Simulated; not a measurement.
Geometry relaxation, with input and output: Cu$_{28}$NO (part 1 of 3)

The run: geometry relaxation of Cu$_{28}$NO (slab, 30 atoms in the cell). Method and program: DFT PBE+D3(BJ), scalar-relativistic, plane waves, PAW, no spin polarisation.

The structure derives from an entry of the Crystallography Open Database. The input holds or restrains some coordinates. Forces given for the steps count only the free coordinates.

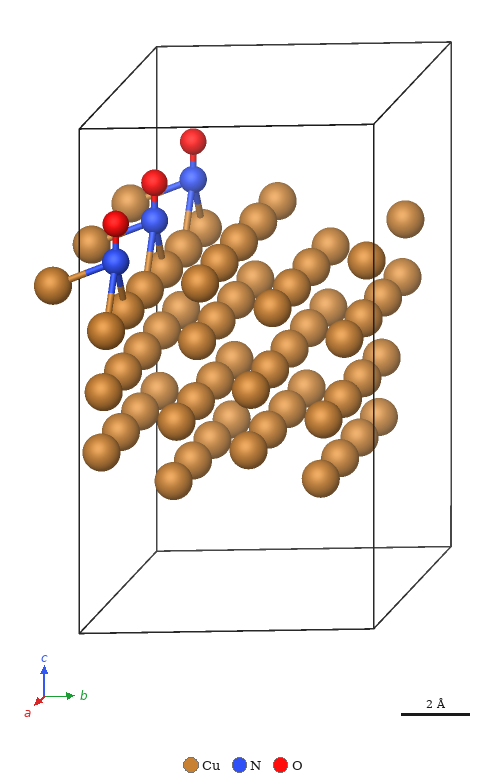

Figure 1. The input geometry (ball-and-stick view of the 2 × 1 repeat of the cell, with the vacuum cut short, seen slightly off an axis). An atom can appear more than once, as a periodic image.

### Input
```yaml
crystal:
  lattice:
    - [5.0393684, 0.0, 0.0]
    - [-2.5196842, 8.3568470816, 0.0]
    - [0.0, 0.0, 26.6063817172]
  atoms:
    - { symbol: Cu, position: [0.1363636364, 0.7727272727, 0.3194722263] }
    - { symbol: Cu, position: [0.1363636364, 0.2727272727, 0.3194722263] }
    - { symbol: Cu, position: [0.6363636364, 0.7727272727, 0.3194722263] }
    - { symbol: Cu, position: [0.6363636364, 0.2727272727, 0.3194722263] }
    - { symbol: Cu, position: [0.2727272728, 0.5454545455, 0.3598534012] }
    - { symbol: Cu, position: [0.2727272728, 0.0454545455, 0.3598534012] }
    - { symbol: Cu, position: [0.7727272728, 0.5454545455, 0.3598534012] }
    - { symbol: Cu, position: [0.7727272728, 0.0454545455, 0.3598534012] }
    - { symbol: Cu, position: [0.4090909091, 0.3181818182, 0.400234576] }
    - { symbol: Cu, position: [0.4090909091, 0.8181818182, 0.400234576] }
    - { symbol: Cu, position: [0.9090909091, 0.3181818182, 0.400234576] }
    - { symbol: Cu, position: [0.9090909091, 0.8181818182, 0.400234576] }
    - { symbol: Cu, position: [0.5445859944, 0.0888475495, 0.4418225694] }
    - { symbol: Cu, position: [0.5445859944, 0.5888475495, 0.4418225694] }
    - { symbol: Cu, position: [0.0445859944, 0.0888475495, 0.4418225694] }
    - { symbol: Cu, position: [0.0445859944, 0.5888475495, 0.4418225694] }
    - { symbol: Cu, position: [0.679528304, 0.8584726079, 0.4817338636] }
    - { symbol: Cu, position: [0.679528304, 0.3584726079, 0.4817338636] }
    - { symbol: Cu, position: [0.179528304, 0.8584726079, 0.4817338636] }
    - { symbol: Cu, position: [0.179528304, 0.3584726079, 0.4817338636] }
    - { symbol: Cu, position: [0.81667759, 0.6325921507, 0.5246681457] }
    - { symbol: Cu, position: [0.81667759, 0.1325921507, 0.5246681457] }
    - { symbol: Cu, position: [0.31667759, 0.6325921507, 0.5246681457] }
    - { symbol: Cu, position: [0.31667759, 0.1325921507, 0.5246681457] }
    - { symbol: Cu, position: [0.9528020655, 0.4043975968, 0.5607077664] }
    - { symbol: Cu, position: [0.9528020655, 0.9043975968, 0.5607077664] }
    - { symbol: Cu, position: [0.4528020655, 0.4043975968, 0.5607077664] }
    - { symbol: Cu, position: [0.4528020655, 0.9043975968, 0.5607077664] }
    - { symbol: "N", position: [0.06667759, 0.1325921507, 0.5922791394] }
    - { symbol: O, position: [0.06667759, 0.1325921507, 0.635877702] }
basis:
  ecutwfc: 420
kpoints:
  mp_grid: { grid: [6, 4, 1] }
hamiltonian:
  xc: pbe
  dispersion: d3bj
scf:
  occupations: { method: gaussian, width: 0.1 }
output:
  forces: true
  eigenvalues: true
relax:
  adjacent_minimum: "off"
  f_tol: 0.03
  max_steps: 70
  constraints: [{ sites: [0, 1, 2, 3, 4, 5, 6, 7, 8, 9, 10, 11] }]
efield:
  axis: 3
  dipole_correction: true
```

Run on 8 threads of Intel Xeon @ 2.50GHz (Skylake/Cascade Lake), 189 GiB of memory available, shared host.

Launched with:
```bash
dft run input.yaml --threads 8 --pin off --max-ram 22528MiB --backend cpu --events-out ev --progress --plain --runs-dir out
```

### Log
```
Engine: dft, x86_64-unknown-linux-gnu
Pseudopotentials: kind: paw
Pseudopotential: Cu, paw, valence charge 19, recommended cutoff 420 eV (normal), Cu.paw
Pseudopotential: N, paw, valence charge 5, recommended cutoff 420 eV (normal), N.paw
Pseudopotential: O, paw, valence charge 6, recommended cutoff 420 eV (normal), O.paw
Functional definition: PBE
  parameter kappa = 0.804
  parameter beta = 0.06672455060314922
  exchange = pbe_x(kappa = kappa, mu = beta*pi^2/3)
  correlation = pbe_c(beta = beta)
Crystal: 30 atoms, lattice volume = 1120.481 Å³
Basis set: ecut = 420 eV, 21967 PW (Γ), exchange–correlation on 72×120×360 points (8 copies of the dense FFT grid, shifted against one another)
Bands: 326, of which v1, the nominal top of the filled ones, is band 272 counted from 1 (271 counted from 0)
Symmetry: 1 space group operations
Space group: P1 (ITA 1), of the structure as read, at distance tolerance 1.0e-4 Å
k-points: 14 of 24 (time reversal used)
Non-local potential: Cu, projectors of the file, l = 0: 3, l = 1: 2, l = 2: 3, l = 3: 1
Non-local potential: N, projectors of the file, l = 0: 2, l = 1: 2, l = 2: 1
Non-local potential: O, projectors of the file, l = 0: 2, l = 1: 2, l = 2: 1
PAW form: soft (Blöchl's): semilocal exchange-correlation on the pseudo side does not see the compensation charge
PAW one-centre angular grid: Cu, 590 points (default); XC on 64 Gauss nodes
PAW one-centre angular grid: N, 110 points (default); XC on 64 Gauss nodes
PAW one-centre angular grid: O, 110 points (default); XC on 64 Gauss nodes
Initial density: superposition of atomic densities (neutral atoms: chi_scale 0, normalization atom), corrected by the library's trained network
Initial wavefunctions: pseudopotential atomic-orbital guess
Functional: x = pbe(κ = 0.804, μ = 0.2195149727645171), c = pbe(β = 0.06672455060314922)
SCF iter   1: F=—  HF=-186456.988190 eV  |F-HF|=—  |Δ(HF+E_count)|=         —  Δρ=2.70e-3  dr2=4.27e-1  ethr=1.77e-3  p=-0.026 e·Å  D=-4.18e-3 V/Å  ΔV_dip=0.11 eV  dr2_dipole=5.90e-2  V_vac-E_F(+/−)=4.44/4.32 eV  ⟨swp⟩=8.0  Hψ=21386  notcnv=0  defer=362
efield: sawtooth ramp at fractional position 0.9277 (placed from the atoms, in the widest stretch of the axis that holds none; the zero of the levels goes with the place), width 0.1000; the density the first Hamiltonian is built on has a dipole p = -0.026 e·Å; the dipole correction subtracts the counter field D = -4.18e-3 V/Å, which shifts the + side's vacuum level by +0.11 eV against the − side's; the planar-averaged density in the ramp window peaks in size at 8.9e-6 e/Å³
preconditioner: auto → LDOS  [metal: Δε(μ)=0.032 eV  Ē_g=8.186 eV  σ=0.100 eV  W_gap=0.18  n_scr=262 (ndim 8)  ℏωp=19.8 eV  f_vac=0.651  D(μ)=11.25/eV (n_scr^D=40)  β→1.0]
SCF iter   2: F=—  HF=-186456.994224 eV  |F-HF|=—  |Δ(HF+E_count)|=   6.03e-3  Δρ=4.17e-3  dr2=1.34e-1  ethr=7.86e-5  p=-0.048 e·Å  D=-7.71e-3 V/Å  ΔV_dip=0.21 eV  dr2_dipole=1.14e-5  V_vac-E_F(+/−)=4.65/4.44 eV  ⟨swp⟩=2.0  Hψ=7578  notcnv=0  defer=608
SCF iter   3: F=—  HF=-186456.969919 eV  |F-HF|=—  |Δ(HF+E_count)|=   2.43e-2  Δρ=1.12e-3  dr2=9.74e-3  ethr=2.48e-5  p=-0.045 e·Å  D=-7.19e-3 V/Å  ΔV_dip=0.19 eV  dr2_dipole=1.50e-4  V_vac-E_F(+/−)=4.63/4.44 eV  ⟨swp⟩=2.0  Hψ=6175  notcnv=0  defer=608
SCF iter   4: F=—  HF=-186456.970701 eV  |F-HF|=—  |Δ(HF+E_count)|=   7.82e-4  Δρ=7.88e-4  dr2=8.62e-3  ethr=1.79e-6  p=-0.045 e·Å  D=-7.28e-3 V/Å  ΔV_dip=0.19 eV  dr2_dipole=7.83e-4  V_vac-E_F(+/−)=4.62/4.43 eV  ⟨swp⟩=3.0  Hψ=9415  notcnv=0  defer=608
SCF iter   5: F=—  HF=-186456.970862 eV  |F-HF|=—  |Δ(HF+E_count)|=   1.61e-4  Δρ=4.72e-4  dr2=3.15e-3  ethr=1.59e-6  p=-0.046 e·Å  D=-7.44e-3 V/Å  ΔV_dip=0.20 eV  dr2_dipole=2.41e-4  V_vac-E_F(+/−)=4.63/4.43 eV  ⟨swp⟩=2.0  Hψ=5478  notcnv=0  defer=608
SCF iter   6: F=—  HF=-186456.970991 eV  |F-HF|=—  |Δ(HF+E_count)|=   1.29e-4  Δρ=2.13e-4  dr2=6.38e-4  ethr=5.81e-7  p=-0.047 e·Å  D=-7.56e-3 V/Å  ΔV_dip=0.20 eV  dr2_dipole=2.39e-5  V_vac-E_F(+/−)=4.64/4.44 eV  ⟨swp⟩=2.1  Hψ=4942  notcnv=0  defer=599
SCF iter   7: F=—  HF=-186456.971323 eV  |F-HF|=—  |Δ(HF+E_count)|=   3.32e-4  Δρ=1.44e-4  dr2=2.23e-4  ethr=1.17e-7  p=-0.047 e·Å  D=-7.60e-3 V/Å  ΔV_dip=0.20 eV  dr2_dipole=2.63e-6  V_vac-E_F(+/−)=4.65/4.44 eV  ⟨swp⟩=2.0  Hψ=6160  notcnv=0  defer=599
SCF iter   8: F=—  HF=-186456.971406 eV  |F-HF|=—  |Δ(HF+E_count)|=   8.28e-5  Δρ=1.02e-4  dr2=9.95e-5  ethr=4.11e-8  p=-0.047 e·Å  D=-7.63e-3 V/Å  ΔV_dip=0.20 eV  dr2_dipole=8.68e-7  V_vac-E_F(+/−)=4.65/4.44 eV  ⟨swp⟩=2.0  Hψ=6169  notcnv=0  defer=599
SCF iter   9: F=—  HF=-186456.971415 eV  |F-HF|=—  |Δ(HF+E_count)|=   8.63e-6  Δρ=5.51e-5  dr2=2.96e-5  ethr=1.83e-8  p=-0.047 e·Å  D=-7.66e-3 V/Å  ΔV_dip=0.20 eV  dr2_dipole=8.97e-9  V_vac-E_F(+/−)=4.65/4.44 eV  ⟨swp⟩=2.0  Hψ=7367  notcnv=0  defer=599
SCF iter  10: F=-186456.971436 eV  HF=-186456.971432 eV  |F-HF|=3.90e-6  |Δ(HF+E_count)|=   1.75e-5  Δρ=3.97e-5  dr2=1.33e-5  ethr=4.14e-9  p=-0.048 e·Å  D=-7.68e-3 V/Å  ΔV_dip=0.20 eV  dr2_dipole=1.93e-9  V_vac-E_F(+/−)=4.65/4.44 eV  ⟨swp⟩=19.7  Hψ=25943  notcnv=0
SCF 1 converged in 10 iterations: F = -186456.971436 eV  dr2 = 1.33e-5
  greatest PAW one-centre occupation: 1.000 electrons in one spin orbital (limit 2), on the Cu atom at site 27 (counted from 0), in its partial waves of l = 0
relax step   1: F+E_penalty+E_count = -186456.97143607 eV  Δ(F+E_penalty+E_count) = +0.000e0 eV  max|allowed force component| = 3.539e0 eV/Å  Δτ_max = 0.0000 Å  (10 SCF iters, dr2 threshold 2.25e-5 eV, accepted)
Initial density: handed on by an earlier stage of this run
Initial wavefunctions: those handed on with the density
iter 1 solved again at ethr=5.13e-5 eV; its pass at ethr=3.10e-3 eV (dr2=2.79e-1 eV) is discarded
SCF iter   1: F=—  HF=-186457.087167 eV  |F-HF|=—  |Δ(HF+E_count)|=         —  Δρ=2.85e-3  dr2=2.88e-1  ethr=5.13e-5  p=-0.048 e·Å  D=-7.68e-3 V/Å  ΔV_dip=0.20 eV  dr2_dipole=7.37e-2  V_vac-E_F(+/−)=4.67/4.47 eV  ⟨swp⟩=2.0  Hψ=13011  notcnv=0  defer=632
efield: sawtooth ramp at fractional position 0.9277 (handed on by an earlier solve), width 0.1000; the density the first Hamiltonian is built on has a dipole p = -0.048 e·Å; the dipole correction subtracts the counter field D = -7.68e-3 V/Å, which shifts the + side's vacuum level by +0.20 eV against the − side's; the planar-averaged density in the ramp window peaks in size at 8.1e-6 e/Å³
preconditioner: auto → LDOS  [metal: Δε(μ)=0.037 eV  Ē_g=8.249 eV  σ=0.100 eV  W_gap=0.20  n_scr=262 (ndim 8)  ℏωp=19.8 eV  f_vac=0.651  D(μ)=11.00/eV (n_scr^D=40)  β→1.0]
SCF iter   2: F=—  HF=-186457.065339 eV  |F-HF|=—  |Δ(HF+E_count)|=   2.18e-2  Δρ=1.32e-3  dr2=1.27e-2  ethr=5.13e-5  p=-0.083 e·Å  D=-1.34e-2 V/Å  ΔV_dip=0.36 eV  dr2_dipole=6.09e-8  V_vac-E_F(+/−)=4.80/4.44 eV  ⟨swp⟩=2.0  Hψ=6243  notcnv=0  defer=632
SCF iter   3: F=—  HF=-186457.073856 eV  |F-HF|=—  |Δ(HF+E_count)|=   8.52e-3  Δρ=1.97e-3  dr2=3.43e-2  ethr=2.34e-6  p=-0.075 e·Å  D=-1.21e-2 V/Å  ΔV_dip=0.32 eV  dr2_dipole=1.33e-3  V_vac-E_F(+/−)=4.76/4.44 eV  ⟨swp⟩=3.0  Hψ=10013  notcnv=0  defer=632
SCF iter   4: F=—  HF=-186457.069529 eV  |F-HF|=—  |Δ(HF+E_count)|=   4.33e-3  Δρ=7.49e-4  dr2=5.22e-3  ethr=2.34e-6  p=-0.079 e·Å  D=-1.28e-2 V/Å  ΔV_dip=0.34 eV  dr2_dipole=3.67e-4  V_vac-E_F(+/−)=4.78/4.44 eV  ⟨swp⟩=2.0  Hψ=8046  notcnv=0  defer=632
SCF iter   5: F=—  HF=-186457.069230 eV  |F-HF|=—  |Δ(HF+E_count)|=   2.99e-4  Δρ=2.59e-4  dr2=4.73e-4  ethr=9.60e-7  p=-0.080 e·Å  D=-1.30e-2 V/Å  ΔV_dip=0.35 eV  dr2_dipole=3.00e-9  V_vac-E_F(+/−)=4.79/4.44 eV  ⟨swp⟩=2.0  Hψ=7415  notcnv=0  defer=632
SCF iter   6: F=-186457.069367 eV  HF=-186457.069307 eV  |F-HF|=5.97e-5  |Δ(HF+E_count)|=   7.68e-5  Δρ=9.90e-5  dr2=6.86e-5  ethr=1.84e-8  p=-0.080 e·Å  D=-1.30e-2 V/Å  ΔV_dip=0.35 eV  dr2_dipole=1.59e-8  V_vac-E_F(+/−)=4.79/4.44 eV  ⟨swp⟩=13.8  Hψ=25817  notcnv=0
SCF 2 converged in 6 iterations: F = -186457.069367 eV  dr2 = 6.86e-5
relax step   2: F+E_penalty+E_count = -186457.06936683 eV  Δ(F+E_penalty+E_count) = -9.793e-2 eV  max|allowed force component| = 1.125e0 eV/Å  Δτ_max = 0.0459 Å  (6 SCF iters, dr2 threshold 1.00e-4 eV, accepted)
[... from here on the SCF iterations and repeated set-up lines of each step are left out, up to the last step ...]
SCF 3 converged in 7 iterations: F = -186457.105133 eV  dr2 = 7.59e-5
relax step   3: F+E_penalty+E_count = -186457.10513343 eV  Δ(F+E_penalty+E_count) = -3.577e-2 eV  max|allowed force component| = 3.675e-1 eV/Å  Δτ_max = 0.0437 Å  (7 SCF iters, dr2 threshold 7.91e-5 eV, accepted)
SCF 4 converged in 10 iterations: F = -186457.136092 eV  dr2 = 4.70e-6
relax step   4: F+E_penalty+E_count = -186457.13609167 eV  Δ(F+E_penalty+E_count) = -3.096e-2 eV  max|allowed force component| = 4.915e-1 eV/Å  Δτ_max = 0.0697 Å  (10 SCF iters, dr2 threshold 1.36e-5 eV, accepted)
SCF 5 converged in 11 iterations: F = -186457.154692 eV  dr2 = 8.14e-6
relax step   5: F+E_penalty+E_count = -186457.15469153 eV  Δ(F+E_penalty+E_count) = -1.860e-2 eV  max|allowed force component| = 1.137e0 eV/Å  Δτ_max = 0.1946 Å  (11 SCF iters, dr2 threshold 2.58e-5 eV, accepted)
SCF 6 converged in 8 iterations: F = -186457.185713 eV  dr2 = 9.00e-5
relax step   6: F+E_penalty+E_count = -186457.18571258 eV  Δ(F+E_penalty+E_count) = -3.102e-2 eV  max|allowed force component| = 1.709e-1 eV/Å  Δτ_max = 0.0410 Å  (8 SCF iters, dr2 threshold 1.00e-4 eV, accepted)
SCF 7 converged in 10 iterations: F = -186457.192077 eV  dr2 = 1.44e-6
relax step   7: F+E_penalty+E_count = -186457.19207711 eV  Δ(F+E_penalty+E_count) = -6.365e-3 eV  max|allowed force component| = 3.307e-2 eV/Å  Δτ_max = 0.0559 Å  (10 SCF iters, dr2 threshold 1.82e-6 eV, accepted)
SCF iter   1: F=—  HF=-186457.193743 eV  |F-HF|=—  |Δ(HF+E_count)|=         —  Δρ=7.34e-4  dr2=3.21e-3  ethr=4.67e-6  p=-0.113 e·Å  D=-1.83e-2 V/Å  ΔV_dip=0.49 eV  dr2_dipole=8.06e-5  V_vac-E_F(+/−)=4.93/4.44 eV  ⟨swp⟩=3.0  Hψ=11533  notcnv=0  defer=626
efield: sawtooth ramp at fractional position 0.9277 (handed on by an earlier solve), width 0.1000; the density the first Hamiltonian is built on has a dipole p = -0.113 e·Å; the dipole correction subtracts the counter field D = -1.83e-2 V/Å, which shifts the + side's vacuum level by +0.49 eV against the − side's; the planar-averaged density in the ramp window peaks in size at 4.5e-6 e/Å³
preconditioner: auto → LDOS  [metal: Δε(μ)=0.015 eV  Ē_g=8.314 eV  σ=0.100 eV  W_gap=0.08  n_scr=262 (ndim 8)  ℏωp=19.8 eV  f_vac=0.651  D(μ)=13.76/eV (n_scr^D=62)  β→1.0]
SCF iter   2: F=—  HF=-186457.192869 eV  |F-HF|=—  |Δ(HF+E_count)|=   8.75e-4  Δρ=3.42e-4  dr2=1.05e-3  ethr=5.91e-7  p=-0.113 e·Å  D=-1.82e-2 V/Å  ΔV_dip=0.49 eV  dr2_dipole=3.05e-5  V_vac-E_F(+/−)=4.93/4.44 eV  ⟨swp⟩=2.9  Hψ=9082  notcnv=0  defer=627
SCF iter   3: F=—  HF=-186457.192947 eV  |F-HF|=—  |Δ(HF+E_count)|=   7.84e-5  Δρ=3.80e-4  dr2=1.07e-3  ethr=1.92e-7  p=-0.113 e·Å  D=-1.83e-2 V/Å  ΔV_dip=0.49 eV  dr2_dipole=1.93e-6  V_vac-E_F(+/−)=4.93/4.44 eV  ⟨swp⟩=3.0  Hψ=8120  notcnv=0  defer=627
SCF iter   4: F=—  HF=-186457.192826 eV  |F-HF|=—  |Δ(HF+E_count)|=   1.21e-4  Δρ=1.28e-4  dr2=1.71e-4  ethr=1.92e-7  p=-0.113 e·Å  D=-1.83e-2 V/Å  ΔV_dip=0.49 eV  dr2_dipole=3.23e-6  V_vac-E_F(+/−)=4.93/4.44 eV  ⟨swp⟩=2.0  Hψ=7317  notcnv=0  defer=627
SCF iter   5: F=—  HF=-186457.192903 eV  |F-HF|=—  |Δ(HF+E_count)|=   7.73e-5  Δρ=1.16e-4  dr2=1.09e-4  ethr=3.15e-8  p=-0.113 e·Å  D=-1.83e-2 V/Å  ΔV_dip=0.49 eV  dr2_dipole=1.67e-6  V_vac-E_F(+/−)=4.93/4.44 eV  ⟨swp⟩=2.0  Hψ=7454  notcnv=0  defer=627
SCF iter   6: F=—  HF=-186457.192872 eV  |F-HF|=—  |Δ(HF+E_count)|=   3.08e-5  Δρ=4.06e-5  dr2=2.01e-5  ethr=2.01e-8  p=-0.113 e·Å  D=-1.83e-2 V/Å  ΔV_dip=0.49 eV  dr2_dipole=4.65e-7  V_vac-E_F(+/−)=4.93/4.44 eV  ⟨swp⟩=2.0  Hψ=6018  notcnv=0  defer=627
SCF iter   7: F=—  HF=-186457.192793 eV  |F-HF|=—  |Δ(HF+E_count)|=   7.96e-5  Δρ=2.81e-5  dr2=7.90e-6  ethr=3.71e-9  p=-0.113 e·Å  D=-1.83e-2 V/Å  ΔV_dip=0.49 eV  dr2_dipole=1.12e-7  V_vac-E_F(+/−)=4.93/4.44 eV  ⟨swp⟩=2.3  Hψ=6203  notcnv=0  defer=627
SCF iter   8: F=—  HF=-186457.192795 eV  |F-HF|=—  |Δ(HF+E_count)|=   2.62e-6  Δρ=1.49e-5  dr2=2.41e-6  ethr=1.45e-9  p=-0.113 e·Å  D=-1.83e-2 V/Å  ΔV_dip=0.49 eV  dr2_dipole=3.15e-10  V_vac-E_F(+/−)=4.93/4.44 eV  ⟨swp⟩=2.0  Hψ=6173  notcnv=0  defer=627
SCF iter   9: F=—  HF=-186457.192797 eV  |F-HF|=—  |Δ(HF+E_count)|=   1.44e-6  Δρ=8.84e-6  dr2=8.29e-7  ethr=4.43e-10  p=-0.113 e·Å  D=-1.83e-2 V/Å  ΔV_dip=0.49 eV  dr2_dipole=1.67e-8  V_vac-E_F(+/−)=4.93/4.44 eV  ⟨swp⟩=2.1  Hψ=6176  notcnv=0  defer=627
SCF iter  10: F=—  HF=-186457.192798 eV  |F-HF|=—  |Δ(HF+E_count)|=   1.63e-6  Δρ=6.31e-6  dr2=3.55e-7  ethr=1.53e-10  p=-0.113 e·Å  D=-1.83e-2 V/Å  ΔV_dip=0.49 eV  dr2_dipole=1.09e-8  V_vac-E_F(+/−)=4.93/4.44 eV  ⟨swp⟩=2.0  Hψ=6179  notcnv=0  defer=627
SCF iter  11: F=-186457.192800 eV  HF=-186457.192800 eV  |F-HF|=3.25e-7  |Δ(HF+E_count)|=   1.24e-6  Δρ=2.30e-6  dr2=6.65e-8  ethr=1.84e-11  p=-0.113 e·Å  D=-1.83e-2 V/Å  ΔV_dip=0.49 eV  dr2_dipole=2.13e-9  V_vac-E_F(+/−)=4.93/4.44 eV  ⟨swp⟩=11.5  Hψ=22592  notcnv=0
SCF 8 converged in 11 iterations: F = -186457.192800 eV  dr2 = 6.65e-8
relax step   8: F+E_penalty+E_count = -186457.19280003 eV  Δ(F+E_penalty+E_count) = -7.229e-4 eV  max|allowed force component| = 9.532e-3 eV/Å  Δτ_max = 0.0165 Å  (11 SCF iters, accepted)
```

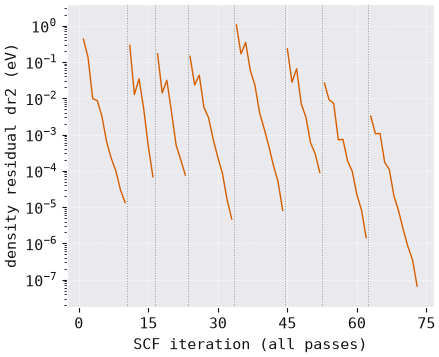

Figure 2. Convergence of the self-consistent field: density residual dr2 against the SCF iteration. The dotted lines part the SCF passes of the relaxation: geometry steps, rejected trials and re-solves on a re-selected basis. The 8 passes take 6 to 11 iterations each, 73 in all.

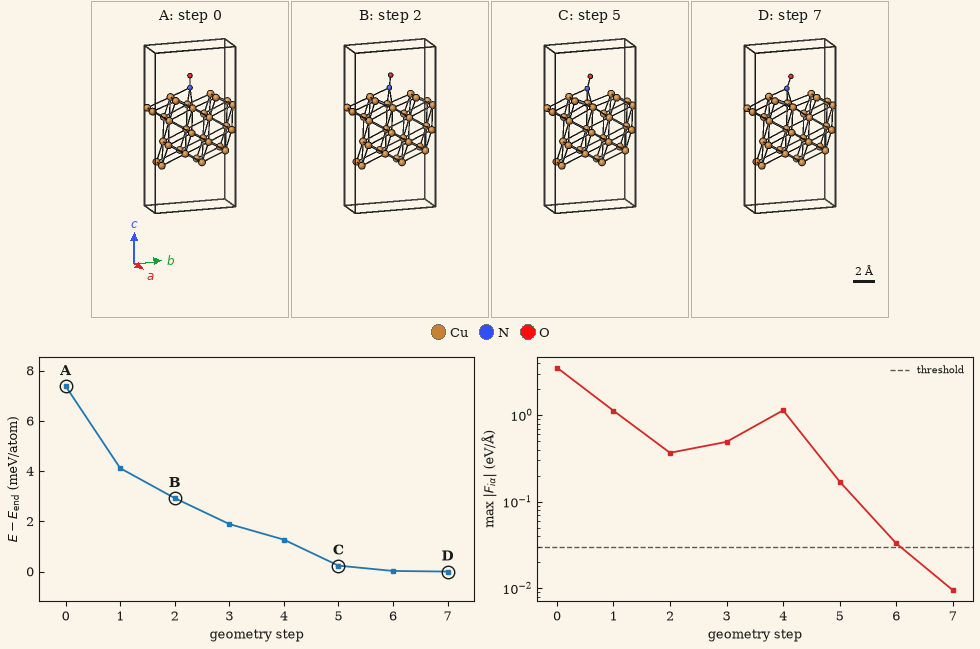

Figure 3. Frames of the restrained relaxation (ball-and-stick view of the cell of the calculation, with the vacuum cut short (origin shifted), seen slightly off an axis) above the curves, on which the letters mark them (the first geometry is step 0 here and step 1 in the log).

The PBE+D3(BJ) relaxation behind this (30 atoms in its input) took 27 min on 8 threads of Intel Xeon at 2.5 GHz (Skylake/Cascade Lake). The machine was shared, so the time is rough. The program was a development build.
